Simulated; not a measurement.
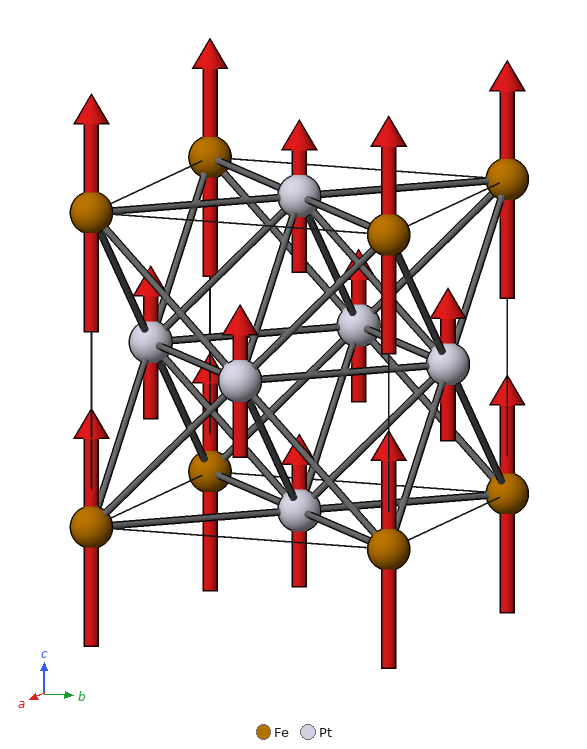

Ball-and-stick drawing of the structure, looking slightly off an axis. The lines enclose the simulation cell; boundary atoms appear with their images. Arrows are the site magnetic moments above 0.25 μB; longer means larger, and red and blue are up and down (without spin-orbit coupling the axis itself is arbitrary).

This is the state reached for FePt$_{3}$. Method: DFT PBE, scalar-relativistic, plane waves, PAW; wavefunction cutoff 420 eV, a 12×12×12 grid in reciprocal space, Gaussian smearing of 0.1 eV, collinear spins.

How are the moments ordered?

Ferromagnetic (within this cell). Site moments: 1 Fe +3.3 μB and 3 Pt +0.4 μB. The net spin moment of the whole cell is 4.4 μB.

The model was built from a structure listed in the Materials Project. It is drawn as it came out of a relaxation with DFT PBE, scalar-relativistic, plane waves, PAW.

The PBE cell relaxation behind this (4 atoms in its input) took 2.6 min on one thread of Intel Xeon Platinum 8488C (Sapphire Rapids), with a peak memory of 0.66 GiB. The host was shared, so the time is rough. The program was a development build.
